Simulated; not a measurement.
# Electron bands of GaSe, by element

A single layer of GaSe with a hexagonal cell, 4.9 Å from its lowest to its highest nuclei; a = 3.742 Å in the plane. A PBE calculation by the program (a plane-wave cutoff of 420 eV and 12 × 12 × 1 k-points). The size of the dots shows how much of each state lies on each element, as shares of the weight projected on atoms.

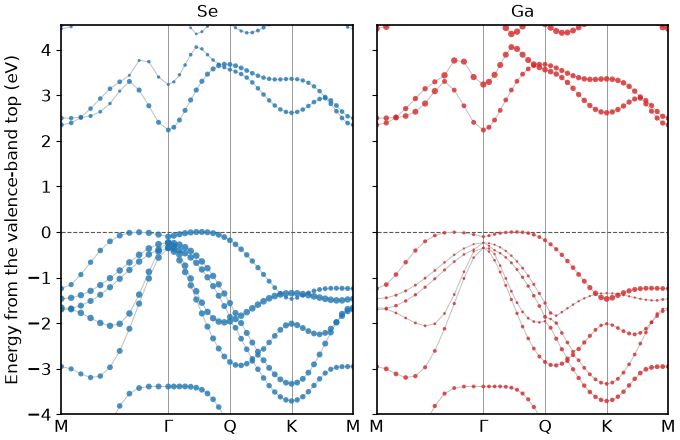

At the valence-band top, between Q and Γ (about 45 % of the way from Q), 75 % of the weight lies on Se and 25 % on Ga. At the conduction-band bottom, at Γ, 52 % of the weight lies on Ga and 48 % on Se. Along this path the valence-band top lies between Q and Γ (about 45 % of the way from Q) and the conduction-band bottom at Γ. That makes an indirect gap of 2.24 eV. Vertical transitions start at 2.34 eV, at Γ. Another maximum, between Γ and M (about 27 % of the way from Γ), lies only 6 meV lower. PBE as a rule gives too small a gap, so the measured one is probably larger. The run leaves out spin–orbit coupling, which splits some of these bands by up to a few tenths of an eV.

Cost of the run (SCF and bands, PBE, GaSe, 4 atoms, k-mesh 12×12×1, cutoff 420 eV): 24 s of wall time on 4 threads of Intel Xeon at 2.50GHz (Skylake/Cascade Lake), shared host.
